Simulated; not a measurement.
# Cost against accuracy in the optics of CoSi2

How far do the settings move the optical read-outs of CoSi2? The cell comes from an older database entry, whose edges can differ from later determinations, mostly by under a per cent.

Method: DFT, PBE, plane-wave PAW, default files, scalar-relativistic, independent-particle optical response without local fields.

The database entry behind the starting cell differs from later determinations by our own check (0.1 to 0.3 % short, probably kX units), so it need not match the best structure at ambient conditions.

## (1) Starting point

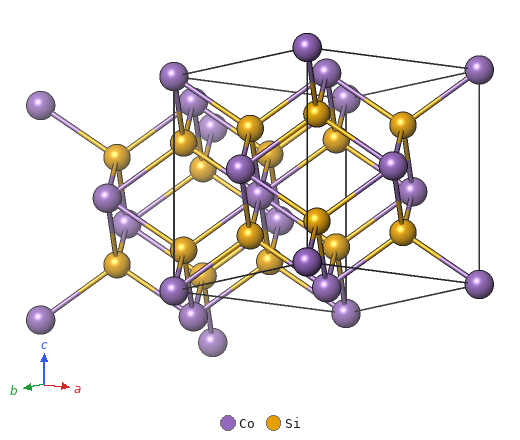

The cell as given, from a free direction (cobalt purple, silicon orange). 1×2×1 cells are drawn. This picture shows the conventional cell, with its axes. Some periodic images of atoms are drawn too.

Coordinates:

```cif
data_structure
_symmetry_space_group_name_H-M 'Fm-3m'
_symmetry_Int_Tables_number 225
_cell_length_a 5.3560
_cell_length_b 5.3560
_cell_length_c 5.3560
_cell_angle_alpha 90.000
_cell_angle_beta 90.000
_cell_angle_gamma 90.000
_cell_volume 153.65
loop_
_atom_site_label
_atom_site_type_symbol
_atom_site_symmetry_multiplicity
_atom_site_Wyckoff_symbol
_atom_site_fract_x
_atom_site_fract_y
_atom_site_fract_z
_atom_site_occupancy
Co1 Co 4 a 0.00000 0.00000 0.00000 1
Si1 Si 8 c 0.25000 0.25000 0.75000 1
```

## (2) Spectrum

With the density converged, the vertical transitions are summed over the zone.

input.yaml reads:

```yaml
crystal:
  lattice:
    - [0.0, 2.678, 2.678]
    - [2.678, 0.0, 2.678]
    - [2.678, 2.678, 0.0]
  atoms:
    - { symbol: Co, position: [0.0, 0.0, 0.0] }
    - { symbol: Si, position: [0.75, 0.75, 0.75] }
    - { symbol: Si, position: [0.25, 0.25, 0.25] }
kpoints:
  mp_grid: { grid: [10, 10, 10] }
scf:
  occupations: { method: fermi_dirac, width: 0.1 }
hamiltonian:
  xc: pbe
  pseudopotentials: { kind: paw }
output:
  optics:
    e_range: [0, 40]
    de: 0.05
    sigma: 0.1
    drude_damping: 0.2
    nscf_kmesh: { grid: [13, 13, 13] }
    bands: auto
```

Run with:

```sh
> dft run input.yaml --threads 2 --pin off --max-ram 5120MiB --backend cpu --events-out ev --progress --plain --runs-dir out
```

Numbers of over 12 decimals in the logs are rounded to 6 here.

Log:

```text
[...]
Crystal: 3 atoms, lattice volume = 38.412 Å³
Basis set: ecut = 420 eV, 749 PW (Γ)
Bands: 17, of which v1, the nominal top of the filled ones, is band 13 counted from 1 (12 counted from 0)
[...]
Space group: Fm-3m (ITA 225), of the structure as read, at distance tolerance 3.4e-5 Å
k-points: 47 of 1000
[...]
SCF 1 converged in 11 iterations: F = -6399.192525 eV  dr2 = 1.05e-13
[...]
SCF converged after 11 iterations
Free energy (F): -6399.192525 eV
[...]
Fermi energy:    12.893856 eV
[...]
(head of the table of spectra)
# intraband_term = drude
# n_periodic_directions = 3
# eps1_interband_at_0(xx yy zz xy xz yz) = 59.767405 59.767405 59.767405 0.000000 0.000000 -0.000000
# eps1_interband_at_0_completed(xx yy zz) = 59.794405 59.794405 59.794405
# k_sum = mesh_cells
# eps2_relative_error = 0.0023
# drude_weight_relative_error = 0.0022
# eps1_interband_at_0_relative_error = 0.0076
# f_sum_interband_n_eff(xx yy zz) = 14.239675 14.239675 14.239675
# f_sum_interband_n_eff_momentum_only(xx yy zz) = 12.436494 12.436494 12.436494
# fermi_ev = 12.885568
# fermi_mp_grid = 13 13 13
# fermi_mp_shift = 0 0 0
# occupation_method = fermi_dirac
# smearing_width_ev = 1e-1
# drude_damping_ev = 2e-1
# drude_plasma_energy_squared_ev2(xx yy zz xy xz yz) = 39.815155 39.815155 39.815155 -0.000000 -0.000000 -0.000000
# drude_plasma_energy_ev(xx yy zz) = 6.309925 6.309925 6.309925
# f_sum_intraband_n_eff(xx yy zz) = 1.109163 1.109163 1.109163
# f_sum_n_eff(xx yy zz) = 15.348839 15.348839 15.348839 of n_electrons = 25.000000
```

Run time: 35 s. Hardware: 2 threads of Arm Neoverse V2, shared host; peak memory 1.1 GiB; 68 s of CPU time.

This step gave:

```
main peak of the optical conductivity above 1 eV, first axis : 5.388 eV
centre of weight of the strongest loss peak in the window    : 20.72 eV
Drude plasma energy, first axis                              : 6.310 eV
bands summed                                                 : 60
spectra valid up to                                          : 47.84 eV
program's estimate of the k-sum error in Im epsilon          : 0.23 %
electrons in the f-sum                                       : 15.35
```

The Im ε, any direction has structure finer than the step of the table below, so its rows give means over 2 eV, whole bins alone (the curve runs from 0.3 to 40 eV). Peaks (eV: height): 3.0: 17.6, 5.4: 25.6, 6.0: 20.6.

The Im ε, any direction by photon energy; means over each step:

```
photon energy (eV)  Im ε, any direction
                 2                 9.65
                 4                 11.0
                 6                 15.8
                 8                 5.85
                10                 2.50
                12                 1.41
                14                0.746
                16                0.554
                18                0.370
                20                0.313
                22                0.293
                24                0.220
                26                0.160
                28                0.128
                30                0.115
                32                0.122
                34                0.126
                36                0.132
                38                0.114
```

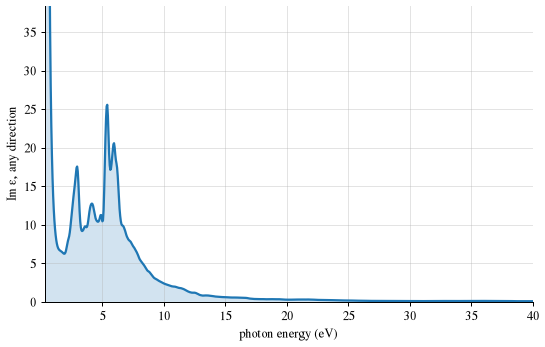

Im ε, any direction against photon energy.

## (3) Norm-conserving files

Norm-conserving potentials need a higher cutoff and treat the core region otherwise than PAW, so they check the potentials.

This step: DFT, PBE, plane waves, norm-conserving files, scalar-relativistic, independent-particle optical response without local fields.

input.yaml, as its differences from that of step 2:

```diff
@@ -15,3 +15,3 @@
   xc: pbe
-  pseudopotentials: { kind: paw }
+  pseudopotentials: { kind: nc }
 output:
```

Log:

```text
[...]
Crystal: 3 atoms, lattice volume = 38.412 Å³
Basis set: ecut = 1306.14654 eV, 4111 PW (Γ)
Bands: 17, of which v1, the nominal top of the filled ones, is band 13 counted from 1 (12 counted from 0)
[...]
k-points: 47 of 1000
[...]
SCF 1 converged in 9 iterations: F = -4395.991512 eV  dr2 = 2.22e-9
[...]
SCF converged after 9 iterations
Free energy (F): -4395.991512 eV
[...]
Fermi energy:    13.047196 eV
[...]
(head of the table of spectra)
# intraband_term = drude
# n_periodic_directions = 3
[...]
# eps1_interband_at_0_completed(xx yy zz) = 59.857195 59.857195 59.857195
# k_sum = mesh_cells
# eps2_relative_error = 0.0023
# drude_weight_relative_error = 0.0018
# eps1_interband_at_0_relative_error = 0.0073
# f_sum_interband_n_eff(xx yy zz) = 14.071312 14.071312 14.071312
# f_sum_interband_n_eff_momentum_only(xx yy zz) = 18.695995 18.695995 18.695995
# fermi_ev = 13.039130
# fermi_mp_grid = 13 13 13
# fermi_mp_shift = 0 0 0
# occupation_method = fermi_dirac
# smearing_width_ev = 1e-1
# drude_damping_ev = 2e-1
[...]
# drude_plasma_energy_ev(xx yy zz) = 6.309101 6.309101 6.309101
# f_sum_intraband_n_eff(xx yy zz) = 1.108874 1.108874 1.108874
# f_sum_n_eff(xx yy zz) = 15.180185 15.180185 15.180185 of n_electrons = 25.000000
```

Elapsed: 84 s, on 2 threads; peak memory 1.3 GiB; 2.8 min of CPU time.

This step gave:

```
main peak of the optical conductivity above 1 eV, first axis : 5.378 eV
centre of weight of the strongest loss peak in the window    : 20.68 eV
Drude plasma energy, first axis                              : 6.309 eV
spectra valid up to                                          : 48.08 eV
electrons in the f-sum                                       : 15.18
```

The Im ε has structure finer than the step of the table below, so its rows give means over 2 eV, whole bins alone (the curve runs from 0.3 to 40 eV). Peaks (eV: height): base run 3.0: 17.6, 5.4: 25.6, 6.0: 20.6; norm-conserving files 2.9: 17.9, 5.3: 25.4, 6.0: 20.4.

The runs together. The Im ε by photon energy; means over each step:

```
photon energy (eV)  base run  norm-conserving files
                 2      9.65                   9.78
                 4      11.0                   11.0
                 6      15.8                   15.7
                 8      5.85                   5.83
                10      2.50                   2.48
                12      1.41                   1.41
                14     0.746                  0.746
                16     0.554                  0.552
                18     0.370                  0.368
                20     0.313                  0.310
                22     0.293                  0.289
                24     0.220                  0.217
                26     0.160                  0.158
                28     0.128                  0.125
                30     0.115                  0.110
                32     0.122                  0.117
                34     0.126                  0.122
                36     0.132                  0.129
                38     0.114                  0.110
```

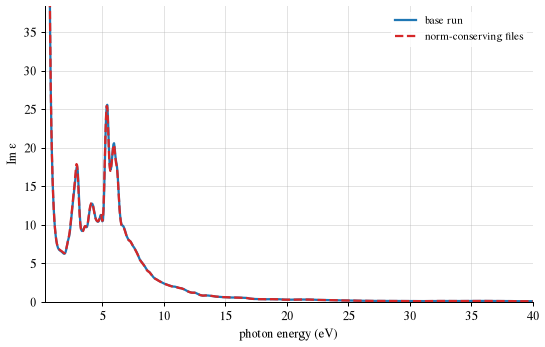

Im ε against photon energy.

The conductivity's main peak above 1 eV hardly moves (5.388 to 5.378 eV), the Drude plasma energy along the first axis stays at 6.31 eV and the centre of weight of the strongest loss peak stays at 20.7 eV, at 2.4 times the base run's time.

## (4) Electronic temperature

The geometry of step 2 again, with the smearing width changed.

This step: DFT, PBE, plane-wave PAW, default files, scalar-relativistic, independent-particle optical response without local fields.

input.yaml, as its differences from that of step 3:

```diff
@@ -12,6 +12,6 @@
 scf:
-  occupations: { method: fermi_dirac, width: 0.1 }
+  occupations: { method: fermi_dirac, width: 0.2 }
 hamiltonian:
   xc: pbe
-  pseudopotentials: { kind: nc }
+  pseudopotentials: { kind: paw }
 output:
```

Wider smearing eases the sum over k-points of a metal but moves the result away from its zero-temperature value.

Log:

```text
[...]
Crystal: 3 atoms, lattice volume = 38.412 Å³
Basis set: ecut = 420 eV, 749 PW (Γ)
Bands: 18, of which v1, the nominal top of the filled ones, is band 13 counted from 1 (12 counted from 0)
[...]
k-points: 47 of 1000
[...]
SCF 1 converged in 10 iterations: F = -6399.247271 eV  dr2 = 3.10e-12
[...]
SCF converged after 10 iterations
Free energy (F): -6399.247271 eV
[...]
Fermi energy:    12.944616 eV
[...]
(head of the table of spectra)
# intraband_term = drude
# n_periodic_directions = 3
[...]
# eps1_interband_at_0_completed(xx yy zz) = 68.425201 68.425201 68.425201
# k_sum = mesh_cells
# eps2_relative_error = 0.0022
# drude_weight_relative_error = 0.0019
# eps1_interband_at_0_relative_error = 0.0037
# f_sum_interband_n_eff(xx yy zz) = 14.370280 14.370280 14.370280
# f_sum_interband_n_eff_momentum_only(xx yy zz) = 12.487527 12.487527 12.487527
# fermi_ev = 12.941924
# fermi_mp_grid = 13 13 13
# fermi_mp_shift = 0 0 0
# occupation_method = fermi_dirac
# smearing_width_ev = 2e-1
# drude_damping_ev = 2e-1
[...]
# drude_plasma_energy_ev(xx yy zz) = 6.193690 6.193690 6.193690
# f_sum_intraband_n_eff(xx yy zz) = 1.068676 1.068676 1.068676
# f_sum_n_eff(xx yy zz) = 15.438955 15.438955 15.438955 of n_electrons = 25.000000
```

Elapsed: 39 s, on 2 threads; peak memory 1.1 GiB.

Read-outs, printed or worked out from the files:

```
main peak of the optical conductivity above 1 eV, first axis : 5.387 eV
centre of weight of the strongest loss peak in the window    : 20.71 eV
Drude plasma energy, first axis                              : 6.194 eV
bands summed                                                 : 61
spectra valid up to                                          : 47.83 eV
program's estimate of the k-sum error in Im epsilon          : 0.22 %
electrons in the f-sum                                       : 15.44
```

The Fermi-Dirac width of 0.2 eV acts as an electron temperature of 2300 K in the carriers' term.

The Im ε has structure finer than the step of the table below, so its rows give means over 2 eV, whole bins alone (the curve runs from 0.3 to 40 eV). Peaks (eV: height): base run 3.0: 17.6, 5.4: 25.6, 6.0: 20.6; electronic temperature 3.0: 17.4, 5.4: 25.3, 6.0: 20.4.

The runs together. Im ε against photon energy; means over each step:

```
photon energy (eV)  base run  electronic temperature
                 2      9.65                    10.3
                 4      11.0                    11.2
                 6      15.8                    15.7
                 8      5.85                    5.85
                10      2.50                    2.49
                12      1.41                    1.41
                14     0.746                   0.745
                16     0.554                   0.554
                18     0.370                   0.369
                20     0.313                   0.313
                22     0.293                   0.292
                24     0.220                   0.220
                26     0.160                   0.161
                28     0.128                   0.128
                30     0.115                   0.115
                32     0.122                   0.122
                34     0.126                   0.126
                36     0.132                   0.132
                38     0.114                   0.114
```

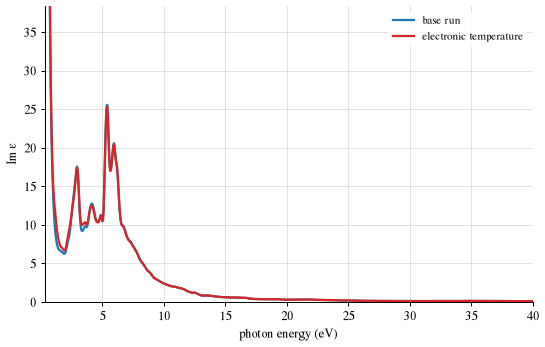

Im ε, plotted against photon energy.

The conductivity's main peak above 1 eV stays at 5.39 eV, the Drude plasma energy along the first axis goes from 6.31 to 6.19 eV and the centre of weight of the strongest loss peak stays at 20.7 eV, at about the same cost.

## (5) Strain, x -1.0 %

Deforming the cell changes overlaps and with them gaps and oscillator strengths.

input.yaml, the sections that differ from step 4:

```yaml
crystal:
  lattice:
    - [0.0, 2.678, 2.678]
    - [2.65122, 0.0, 2.678]
    - [2.65122, 2.678, 0.0]
  atoms:
    - { symbol: Co, position: [0.0, 0.0, 0.0] }
    - { symbol: Si, position: [0.75, 0.75, 0.75] }
    - { symbol: Si, position: [0.25, 0.25, 0.25] }
scf:
  occupations: { method: fermi_dirac, width: 0.1 }
# kpoints, hamiltonian, output: as in step 4
```

Log:

```text
[...]
Crystal: 3 atoms, lattice volume = 38.027 Å³
Basis set: ecut = 420 eV, 733 PW (Γ)
Bands: 17, of which v1, the nominal top of the filled ones, is band 13 counted from 1 (12 counted from 0)
[...]
k-points: 102 of 1000
[...]
SCF 1 converged in 10 iterations: F = -6399.188434 eV  dr2 = 4.25e-12
[...]
SCF converged after 10 iterations
Free energy (F): -6399.188434 eV
[...]
Fermi energy:    13.057692 eV
[...]
(head of the table of spectra)
# intraband_term = drude
# n_periodic_directions = 3
[...]
# eps1_interband_at_0_completed(xx yy zz) = 60.299027 58.173685 58.173685
# k_sum = mesh_cells
# eps2_relative_error = 0.0021
# drude_weight_relative_error = 0.0022
# eps1_interband_at_0_relative_error = 0.0083
# f_sum_interband_n_eff(xx yy zz) = 14.291170 14.262290 14.262290
# f_sum_interband_n_eff_momentum_only(xx yy zz) = 12.451855 12.433736 12.433736
# fermi_ev = 13.048792
# fermi_mp_grid = 13 13 13
# fermi_mp_shift = 0 0 0
# occupation_method = fermi_dirac
# smearing_width_ev = 1e-1
# drude_damping_ev = 2e-1
[...]
# drude_plasma_energy_ev(xx yy zz) = 6.299961 6.383105 6.383105
# f_sum_intraband_n_eff(xx yy zz) = 1.094607 1.123689 1.123689
# f_sum_n_eff(xx yy zz) = 15.385777 15.385979 15.385979 of n_electrons = 25.000000
```

Run time: 2 min. Hardware: 2 threads; peak memory 1.4 GiB; 2.8 min of CPU time.

Numbers from this step:

| Item | Value |
| --- | --- |
| main peak of the optical conductivity above 1 eV, first axis | 5.475 eV |
| centre of weight of the strongest loss peak in the window | 20.81 eV |
| Drude plasma energy, first axis | 6.300 eV |
| bands summed | 60 |
| spectra valid up to | 48.36 eV |
| program's estimate of the k-sum error in Im epsilon | 0.21 % |
| electrons in the f-sum | 15.39 |

The atoms keep their fractional positions in the strained cell; they aren't relaxed.

The conductivity's main peak above 1 eV goes from 5.39 to 5.48 eV, the Drude plasma energy along the first axis hardly moves (6.310 to 6.300 eV) and the centre of weight of the strongest loss peak goes from 20.7 to 20.8 eV, at 3.4 times the base run's time.

(Continued in part 2 of 2.)

[Logs are printed without paths, hosts, clocks, repeated set-up lines and the standing remarks that a program may print on its own settings, such as how far it seeks lower states.]

[Hosts, paths, dates, database ids (printed as entryN), source tags and the programs' standing remarks are cut or masked in the printed files.]
